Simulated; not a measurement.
# Carriers in TiO2

Aim: where do the bands of TiO2 have their extrema, how heavy are electrons and holes, and what Seebeck coefficient follows?

Calculated with an electronic-structure code; DFT PBEsol, scalar-relativistic, plane waves, PAW; PAW set soft_1.

## (1) The structure

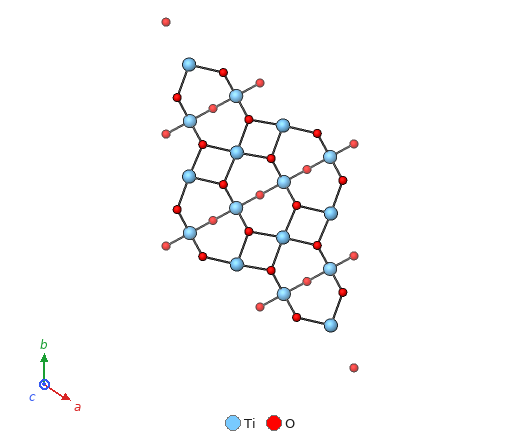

Start, viewed from above; titanium blue, oxygen red. 2×2×1 cells are drawn. Bonds to atoms that aren't drawn are left out. Some periodic images of atoms are drawn too.

## (2) A first look on a coarse mesh

A coarse mesh with broad smearing shows cheaply whether there is a gap and how far the cell is from rest. The later settings follow from it.

Contents of input.yaml:

```yaml
crystal:
  lattice:
    - [3.135762, -5.769836, 0.0]
    - [3.135762, 5.769836, 0.0]
    - [0.0, 0.0, 10.463535]
  atoms:
    - { symbol: Ti, position: [0.754203, 0.245797, 0.999542] }
    - { symbol: Ti, position: [0.253717, 0.253717, 0.942676] }
    - { symbol: Ti, position: [0.245797, 0.754203, 0.999542] }
    - { symbol: Ti, position: [0.746283, 0.746283, 0.942676] }
    - { symbol: O, position: [0.609494, 0.881086, 0.038237] }
    - { symbol: O, position: [0.0, 0.0, 0.860544] }
    - { symbol: O, position: [0.756308, 0.243692, 0.843963] }
    - { symbol: O, position: [0.390506, 0.118914, 0.038237] }
    - { symbol: O, position: [0.243692, 0.756308, 0.843963] }
    - { symbol: O, position: [0.881086, 0.609494, 0.038237] }
    - { symbol: O, position: [0.118914, 0.390506, 0.038237] }
    - { symbol: O, position: [0.5, 0.5, 0.852648] }
kpoints:
  mp_grid: { grid: [4, 4, 2] }
hamiltonian:
  xc: pbesol
  pseudopotentials: { kind: paw, paw: { folder: soft_1 }, xc_functional: pbe }
scf:
  occupations: { method: gaussian, width: 0.1 }
output:
  forces: true
  stress: true
  eigenvalues: true
basis:
  ecutwfc: 600.0
```

Launch:

```sh
$ dft run input.yaml --threads 4 --pin off --max-ram 16384MiB --backend cpu --events-out ev --progress --plain --runs-dir out
```

Numbers of over 12 decimals in the logs are rounded to 6 here.

The program printed:

```text
Engine: dft, aarch64-unknown-linux-gnu
Pseudopotentials: kind: paw
Pseudopotential: Ti, paw, valence charge 12, recommended cutoff 420 eV (normal), soft_1/Ti.paw
Pseudopotential: O, paw, valence charge 6, recommended cutoff 420 eV (normal), soft_1/O.paw
Functional definition: PBEsol
  exchange = pbesol_x
  correlation = pbesol_c
Crystal: 12 atoms, lattice volume = 378.630 Å³
Basis set: ecut = 600 eV, 12623 PW (Γ), exchange–correlation on 108×108×180 points (8 copies of the dense FFT grid, shifted against one another)
Bands: 60, of which v1, the nominal top of the filled ones, is band 48 counted from 1 (47 counted from 0)
Symmetry: 4 space group operations
Space group: Cmm2 (ITA 35), of the structure as read, at distance tolerance 7.2e-5 Å
k-points: 14 of 32
Non-local potential: Ti, projectors of the file, l = 0: 3, l = 1: 2, l = 2: 3, l = 3: 1
Non-local potential: O, projectors of the file, l = 0: 2, l = 1: 2, l = 2: 1
PAW form: soft (Blöchl's): semilocal exchange-correlation on the pseudo side does not see the compensation charge
PAW frozen core: Ti, regenerated for the run's functional, and the local potential with it (the file was generated under x = pbe(κ = 0.804, μ = 0.219515), c = pbe(β = 0.066725))
PAW frozen core: O, regenerated for the run's functional, and the local potential with it (the file was generated under x = pbe(κ = 0.804, μ = 0.219515), c = pbe(β = 0.066725))
PAW one-centre angular grid: Ti, 590 points (default); XC on 64 Gauss nodes
PAW one-centre angular grid: O, 110 points (default); XC on 64 Gauss nodes
Initial density: superposition of atomic densities (neutral atoms: chi_scale 0, normalization atom)
Initial wavefunctions: pseudopotential atomic-orbital guess
Functional: x = pbesol(κ = 0.804, μ = 0.123457), c = pbesol(β = 0.046)
SCF iter   1: F=—  HF=-14411.634643 eV  |F-HF|=—  |Δ(HF+E_count)|=         —  Δρ=1.32e-1  dr2=7.39e1  ethr=3.10e-3  ⟨swp⟩=6.7  Hψ=3374  notcnv=0
preconditioner: auto → Resta (q_TF=auto, 2.171 Å⁻¹)  ε∞=2.5  [insulator: Δε(μ)=6.035 eV  Ē_g=12.549 eV  σ=0.100 eV  W_gap=1.00  n_scr=66 (ndim 8)  ℏωp=15.3 eV  f_vac=0.527  D(μ)=0.00/eV (n_scr^D=0)  ε∞_Penn≈2.5  vacuum switching on, ρ_ref=1.1e-2 e/Å³]
SCF iter   2: F=—  HF=-14407.721074 eV  |F-HF|=—  |Δ(HF+E_count)|=    3.91e0  Δρ=1.71e-1  dr2=1.35e2  ethr=3.10e-3  ⟨swp⟩=5.1  Hψ=2412  notcnv=0  defer=72
SCF iter   3: F=—  HF=-14396.203535 eV  |F-HF|=—  |Δ(HF+E_count)|=    1.15e1  Δρ=3.42e-2  dr2=5.77e0  ethr=3.10e-3  ⟨swp⟩=3.4  Hψ=1958  notcnv=0  defer=64
SCF iter   4: F=—  HF=-14395.455473 eV  |F-HF|=—  |Δ(HF+E_count)|=   7.48e-1  Δρ=1.86e-2  dr2=1.24e0  ethr=3.10e-3  ⟨swp⟩=2.3  Hψ=1130  notcnv=0  defer=44
automatic band count: iteration 4 solves 58 bands in place of 60: the levels show a gap, and the empty bands left out lie too high to hold charge; the band table lists the bands solved (type scf.n_extra_bands for more)
SCF iter   5: F=—  HF=-14395.381044 eV  |F-HF|=—  |Δ(HF+E_count)|=   7.44e-2  Δρ=1.66e-2  dr2=1.20e0  ethr=1.29e-3  ⟨swp⟩=3.0  Hψ=1372  notcnv=0  defer=30
automatic band count: iteration 5 solves 57 bands in place of 58: the levels show a gap, and the empty bands left out lie too high to hold charge; the band table lists the bands solved (type scf.n_extra_bands for more)
SCF iter   6: F=—  HF=-14395.274361 eV  |F-HF|=—  |Δ(HF+E_count)|=   1.07e-1  Δρ=7.73e-3  dr2=3.17e-1  ethr=1.25e-3  ⟨swp⟩=2.0  Hψ=1178  notcnv=0  defer=40
SCF iter   7: F=—  HF=-14395.246604 eV  |F-HF|=—  |Δ(HF+E_count)|=   2.78e-2  Δρ=3.51e-3  dr2=7.50e-2  ethr=3.31e-4  ⟨swp⟩=2.0  Hψ=932  notcnv=0  defer=40
SCF iter   8: F=—  HF=-14395.240699 eV  |F-HF|=—  |Δ(HF+E_count)|=   5.90e-3  Δρ=7.68e-4  dr2=3.56e-3  ethr=7.81e-5  ⟨swp⟩=2.0  Hψ=1158  notcnv=0  defer=40
SCF iter   9: F=—  HF=-14395.240892 eV  |F-HF|=—  |Δ(HF+E_count)|=   1.93e-4  Δρ=6.78e-4  dr2=2.54e-3  ethr=3.71e-6  ⟨swp⟩=2.0  Hψ=1134  notcnv=0  defer=40
SCF iter  10: F=—  HF=-14395.240609 eV  |F-HF|=—  |Δ(HF+E_count)|=   2.82e-4  Δρ=1.24e-4  dr2=4.47e-5  ethr=2.65e-6  ⟨swp⟩=2.0  Hψ=1048  notcnv=0  defer=40
SCF iter  11: F=—  HF=-14395.240661 eV  |F-HF|=—  |Δ(HF+E_count)|=   5.14e-5  Δρ=4.74e-5  dr2=8.44e-6  ethr=4.66e-8  ⟨swp⟩=2.0  Hψ=1244  notcnv=0  defer=40
SCF iter  12: F=—  HF=-14395.240661 eV  |F-HF|=—  |Δ(HF+E_count)|=   3.71e-7  Δρ=3.17e-5  dr2=3.81e-6  ethr=8.79e-9  ⟨swp⟩=2.0  Hψ=1188  notcnv=0  defer=40
SCF iter  13: F=—  HF=-14395.240661 eV  |F-HF|=—  |Δ(HF+E_count)|=   3.85e-7  Δρ=1.08e-5  dr2=4.09e-7  ethr=3.97e-9  ⟨swp⟩=2.0  Hψ=1134  notcnv=0  defer=40
SCF iter  14: F=-14395.240661 eV  HF=-14395.240661 eV  |F-HF|=9.04e-10  |Δ(HF+E_count)|=   7.65e-8  Δρ=3.41e-6  dr2=4.16e-8  ethr=1.04e-10  ⟨swp⟩=15.6  Hψ=3804  notcnv=0
SCF 1 converged in 14 iterations: F = -14395.240661 eV  dr2 = 4.16e-8
  greatest PAW one-centre occupation: 0.999 electrons in one spin orbital (limit 2), on the Ti atom at site 3 (counted from 0), in its partial waves of l = 0
SCF converged after 14 iterations
Free energy (F): -14395.240661 eV
Harris-Foulkes:  -14395.240661 eV  (|F-HF|=9.04e-10)
Internal energy: -14395.240661 eV  (E = F + TS)
E sigma→0 (E₀):  -14395.240661 eV
Fermi energy:    -0.758884 eV
--- Per-component energies (eV) ---
  E_band       = -1784.367144
  E_kinetic    = 2452.959794
  E_local      = -27460.098454  (includes V_loc(G=0)·N_el)
  E_nonlocal   = 663.034057
  E_hartree    = 12445.310611
  E_xc         = -1022.207128
  E_vxc        = -1299.313026  (∫ρ·V_xc dr)
  E_paw        = -5318.304582  (= ΣΔE_a)
  E_vpaw       = -1031.578830  (= ΣTr[D̂ρ^β])
  E_aug_tail   = 0.001431  (compensation charges beyond the density's cutoff)
  E_ewald      = 3843.223768
  E_core_change = 0.839841  (= ΣΔE_core)
  E_smearing   = -0.000000  (= −TS)
  E_closure    = -0.000000  (closes the sum)
  Σ components = -14395.240661   (vs F -14395.240661, Δ=0.00e0)
--- Forces (eV/Å), atoms counted from 1 ---
  atom   1  Ti     0.00000000     0.07663870    -0.84305617
  atom   2  Ti    -0.17893557    -0.00000000    -0.06621550
  atom   3  Ti     0.00000000    -0.07663870    -0.84305617
  atom   4  Ti     0.17893557    -0.00000000    -0.06621550
  atom   5  O      0.03439582    -0.04807861    -0.24272199
  atom   6  O      0.00000000     0.00000000     0.24282399
  atom   7  O      0.00000000     0.13989252     1.10707818
  atom   8  O     -0.03439582     0.04807861    -0.24272199
  atom   9  O      0.00000000    -0.13989252     1.10707818
  atom  10  O      0.03439582     0.04807861    -0.24272199
  atom  11  O     -0.03439582    -0.04807861    -0.24272199
  atom  12  O      0.00000000     0.00000000     0.33229490
  max |Σ_I F_I| component: 1.56e-4 eV/Å
--- Stress (GPa, compression-positive) ---
       -2.261789      -0.000000       0.000000
       -0.000000      -2.147398      -0.000000
        0.000000      -0.000000      -2.064690
  P = ⅓ Tr σ = -2.1580 GPa (-21.580 kbar)
--- Band table (eV; the first three rows and the last of 14) ---
  k-point 0: bands = [... 44 lower, -3.1434, -2.6535, -2.5271, -2.1830, 0.6651, 0.9423, 0.9594, 0.9648, ... 5 higher]
  k-point 1: bands = [... 44 lower, -3.1434, -2.6535, -2.5271, -2.1830, 0.6653, 0.9423, 0.9594, 0.9648, ... 5 higher]
  k-point 2: bands = [... 44 lower, -2.9635, -2.6916, -2.6506, -2.2983, 0.7818, 1.0554, 1.0700, 1.4362, ... 5 higher]
  k-point 13: bands = [... 44 lower, -3.0097, -2.8083, -2.5706, -2.4141, 0.7443, 0.8892, 1.0296, 1.2080, ... 5 higher]
```

It took 16 s on 4 threads of Arm Neoverse V1, shared host; peak memory 1.2 GiB.

The column dr2 measures how far the density is from self-consistency, as an energy; F and HF (Harris–Foulkes) agree once it is small.

Numbers from this step:

```
free energy                         : -14395.2407 eV
pressure                            : -2.158 GPa
energy per atom                     : -1199.6034 eV
volume per atom                     : 31.55 Å³/atom
VBM k                               : 0, 0, -0.5
CBM k                               : 0, 0, 0
gap on the ground-state mesh        : 2.848 eV
direct gap on the ground-state mesh : 2.848 eV
```

Force by atom:

```
atom  x (eV/Å)  y (eV/Å)  z (eV/Å)  size
 Ti1      0.00      0.08     -0.84  0.85
 Ti2     -0.18      0.00     -0.07  0.19
 Ti3      0.00     -0.08     -0.84  0.85
 Ti4      0.18      0.00     -0.07  0.19
  O5      0.03     -0.05     -0.24  0.25
  O6      0.00      0.00      0.24  0.24
  O7      0.00      0.14      1.11  1.12
  O8     -0.03      0.05     -0.24  0.25
  O9      0.00     -0.14      1.11  1.12
 O10      0.03      0.05     -0.24  0.25
 O11     -0.03     -0.05     -0.24  0.25
 O12      0.00      0.00      0.33  0.33
```

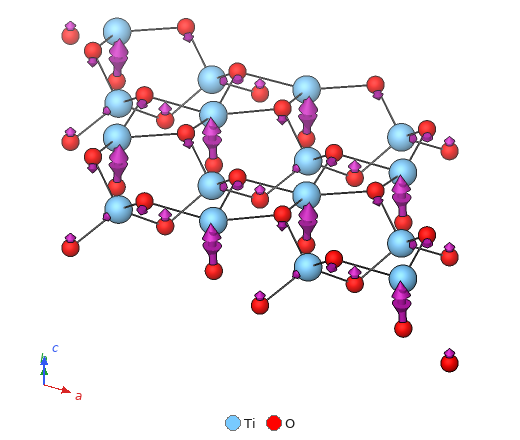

Force as arrows, the longest 1.12 eV/Å. Bonds to atoms that aren't drawn are left out. 2×2×1 cells are drawn. Some periodic images of atoms are drawn too.

The cell starts stretched (-2.2 GPa), and the mesh shows a gap of 2.85 eV.

(Part 1 of 6 ends here.)

[Launcher and loader lines and one remark on files are left out of these logs.]

[Logs are printed without paths, hosts, clocks, repeated set-up lines and the standing remarks that a program may print on its own settings, such as how far it seeks lower states.]

[Hosts, paths, dates, database ids (printed as entryN), source tags and the programs' standing remarks are cut or masked in the printed files.]
